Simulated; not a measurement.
## Single-point calculation, with input and output: Er

The run: single-point calculation of Er (1 atom in the cell). Method and program: DFT, PBEsol, PAW with the program's default frozen-core files, scalar-relativistic, no spin polarisation.

The structure derives from a Materials Project entry. Its volume is 0.74 times that of the source entry. It belongs to a series of runs on one base structure; here: volume scaled by 0.74, no spin polarisation, PAW files. Figures and captions count atoms from 1; the log counts them from 0 in places.

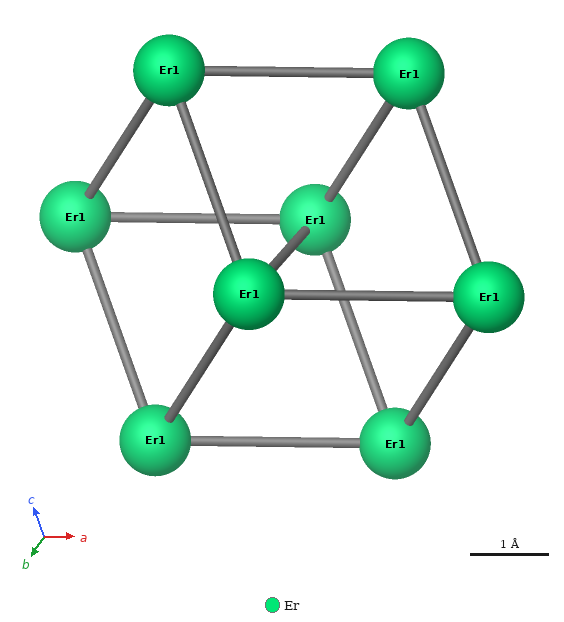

Figure 1. The structure (ball-and-stick view of the cell of the calculation, seen at an oblique angle; atoms are numbered from 1 in the order of the input).

### Input file
```yaml
crystal:
  lattice:
    - [-1.7890535821, 1.7890535821, 1.7890535821]
    - [1.7890535821, -1.7890535821, 1.7890535821]
    - [1.7890535821, 1.7890535821, -1.7890535821]
  atoms:
    - { symbol: Er, position: [0.0, 0.0, 0.0] }
kpoints:
  mp_grid: { grid: [12, 12, 12] }
scf:
  occupations: { method: fermi_dirac, width: 0.05 }
hamiltonian:
  xc: pbesol
  pseudopotentials: { kind: paw }
output:
  forces: true
  stress: true
  eigenvalues: true
```

Machine: 1 thread of Arm Neoverse V1, 24 GiB of memory available, shared host.

Command:
```bash
dft run input.yaml --threads 1 --pin off --max-ram 3072MiB --backend cpu --events-out ev --progress --plain --runs-dir out
```

### What the program printed
```
band count auto-derived: 16 (N_el = 22.0; filled up to band 11; 15 by the electrons, moments and atoms)
Engine: dft, aarch64-unknown-linux-gnu
Pseudopotentials: kind: paw
Pseudopotential: Er, paw, valence charge 22, recommended cutoff 420 eV (normal), Er.paw
Functional definition: PBEsol
  exchange = pbesol_x
  correlation = pbesol_c
Crystal: 1 atoms, lattice volume = 22.905 Å³
Basis set: ecut = 420 eV, 429 PW (Γ), exchange–correlation on 48×48×48 points (8 copies of the dense FFT grid, shifted against one another)
Bands: 16, of which v1, the nominal top of the filled ones, is band 11 counted from 1 (10 counted from 0)
Symmetry: 48 space group operations
Space group: Im-3m (ITA 229), of the structure as read, at distance tolerance 2.8e-5 Å
k-points: 72 of 1728
Non-local potential: Er, projectors of the file, l = 0: 3, l = 1: 2, l = 2: 2, l = 3: 3
PAW form: soft (Blöchl's): semilocal exchange-correlation on the pseudo side does not see the compensation charge
PAW frozen core: Er, regenerated for the run's functional, and the local potential with it (the file was generated under x = pbe(κ = 0.804, μ = 0.2195149727645171), c = pbe(β = 0.06672455060314922))
PAW one-centre angular grid: Er, 590 points (default); XC on 64 Gauss nodes
Initial density: superposition of atomic densities (neutral atoms: chi_scale 0, normalization atom), corrected by the library's trained network
Initial wavefunctions: pseudopotential atomic-orbital guess
Functional: x = pbesol(κ = 0.804, μ = 0.12345679012345678), c = pbesol(β = 0.046)
SCF iter   1: F=—  HF=-11972.164864 eV  |F-HF|=—  |Δ(HF+E_count)|=         —  Δρ=7.82e-3  dr2=1.21e-2  ethr=1.77e-3  ⟨swp⟩=6.1  Hψ=6152  notcnv=0
preconditioner: auto → Kerker (q_TF=auto, 2.710 Å⁻¹)  [metal: Δε(μ)=0.002 eV  Ē_g=10.341 eV  σ=0.050 eV  W_gap=0.01  n_scr=12 (ndim 8)  ℏωp=34.7 eV  f_vac=0.000  D(μ)=21.23/eV (n_scr^D=886)]
SCF iter   2: F=—  HF=-11972.161939 eV  |F-HF|=—  |Δ(HF+E_count)|=   2.93e-3  Δρ=4.38e-3  dr2=3.92e-3  ethr=5.50e-5  ⟨swp⟩=2.0  Hψ=2286  notcnv=0
SCF iter   3: F=—  HF=-11972.161719 eV  |F-HF|=—  |Δ(HF+E_count)|=   2.20e-4  Δρ=1.72e-3  dr2=3.48e-4  ethr=1.78e-5  ⟨swp⟩=1.1  Hψ=1165  notcnv=0
SCF iter   4: F=—  HF=-11972.161502 eV  |F-HF|=—  |Δ(HF+E_count)|=   2.17e-4  Δρ=5.75e-4  dr2=8.76e-5  ethr=1.58e-6  ⟨swp⟩=1.7  Hψ=1439  notcnv=0
SCF iter   5: F=—  HF=-11972.161496 eV  |F-HF|=—  |Δ(HF+E_count)|=   5.73e-6  Δρ=2.63e-4  dr2=1.57e-5  ethr=3.98e-7  ⟨swp⟩=1.8  Hψ=1408  notcnv=0
SCF iter   6: F=—  HF=-11972.161497 eV  |F-HF|=—  |Δ(HF+E_count)|=   6.16e-7  Δρ=3.34e-5  dr2=1.60e-7  ethr=7.15e-8  ⟨swp⟩=2.7  Hψ=2023  notcnv=0
SCF iter   7: F=—  HF=-11972.161497 eV  |F-HF|=—  |Δ(HF+E_count)|=   3.09e-7  Δρ=2.69e-5  dr2=1.04e-7  ethr=4.55e-10  ⟨swp⟩=8.6  Hψ=6990  notcnv=0
SCF iter   8: F=-11972.161497 eV  HF=-11972.161497 eV  |F-HF|=6.26e-10  |Δ(HF+E_count)|=   3.52e-8  Δρ=4.31e-6  dr2=1.37e-9  ethr=4.55e-10  ⟨swp⟩=5.8  Hψ=4986  notcnv=0
SCF 1 converged in 8 iterations: F = -11972.161497 eV  dr2 = 1.37e-9
  greatest PAW one-centre occupation: 0.996 electrons in one spin orbital (limit 2), on the Er atom at site 0 (counted from 0), in its partial waves of l = 0
```

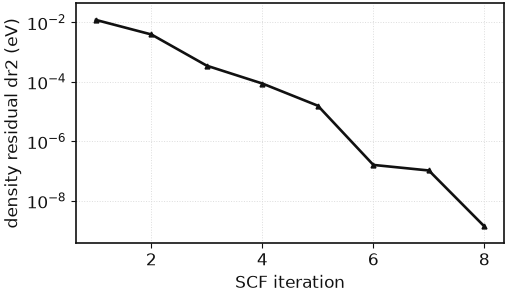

Figure 2. Convergence of the self-consistent field: density residual dr2 against the SCF iteration. The residual falls at every step.

```
SCF converged after 8 iterations
Free energy (F): -11972.161497 eV
Harris-Foulkes:  -11972.161497 eV  (|F-HF|=6.26e-10)
Internal energy: -11971.991866 eV  (E = F + TS)
E sigma→0 (E₀):  -11972.076682 eV
Entropy (-TS):   -0.169631 eV (-169.631 meV/atom)
Fermi energy:    17.077234 eV
--- Per-component energies (eV) ---
  E_band       = 141.091937
  E_kinetic    = 384.698006
  E_local      = -4008.415714  (includes V_loc(G=0)·N_el)
  E_nonlocal   = 684.412974
  E_hartree    = 1728.075413
  E_xc         = -195.435590
  E_vxc        = -229.765954  (∫ρ·V_xc dr)
  E_paw        = -7022.050643  (= ΣΔE_a)
  E_vpaw       = -145.987768  (= ΣTr[D̂ρ^β])
  E_aug_tail   = 0.000000  (compensation charges beyond the density's cutoff)
  E_ewald      = -3544.245021
  E_core_change = 0.968708  (= ΣΔE_core)
  E_smearing   = -0.169631  (= −TS)
  E_closure    = 0.000000  (closes the sum)
  Σ components = -11972.161497   (vs F -11972.161497, Δ=0.00e0)
--- Forces (eV/Å), atoms counted from 1 ---
  atom   1  Er     0.00000000     0.00000000    -0.00000000
  max |Σ_I F_I| component: 9.86e-32 eV/Å
--- Stress (GPa, compression-positive) ---
        9.950639       0.000000      -0.000000
       -0.000000       9.950639       0.000000
        0.000000      -0.000000       9.950639
  P = ⅓ Tr σ = 9.9506 GPa (99.506 kbar)
--- Band table (eV; the first three rows and the last of 72) ---
  k-point 0: bands = ["-30.8543", "-4.4142", "-4.4142", "-4.4142", "11.7748", "16.6847", "16.6847", "16.6847", "17.0469", "17.0469", "17.0469", "17.1679", "20.4315", "20.4315", "20.4315", "23.3702"]
  k-point 1: bands = ["-30.8421", "-4.5419", "-4.4499", "-4.4158", "12.0762", "16.6784", "16.6893", "16.6938", "17.0283", "17.0365", "17.0388", "17.1394", "20.2193", "20.3538", "20.7629", "23.0252"]
  k-point 2: bands = ["-30.8085", "-4.8761", "-4.5460", "-4.4203", "12.8887", "16.6652", "16.6997", "16.7221", "16.9839", "16.9923", "17.0213", "17.1038", "19.6981", "19.9628", "21.7013", "22.7193"]
  k-point 71: bands = ["-30.5379", "-5.5199", "-5.5199", "-5.5199", "15.3030", "15.3030", "16.7413", "16.8444", "16.8444", "16.8444", "17.0841", "17.0841", "17.0841", "26.5287", "26.5287", "26.5287"]
```

### Results in brief

```csv
quantity,value
outcome,converged
space group (tolerance 0.01 Å),Im-3m (229)
electrons treated,22
free energy,−11972.1615 eV
Fermi energy,17.077 eV
pressure,9.95 GPa
largest force (length of the vector),under 0.001 eV/Å
wall time,2.2 s
peak memory,0.29 GiB
```

The f shell of Er is treated without spin polarisation, U or localised f states, so volume, moduli and energies can differ much from those of the real material. The cell is under a pressure of 10.0 GPa at this level, so it is not at its equilibrium volume.
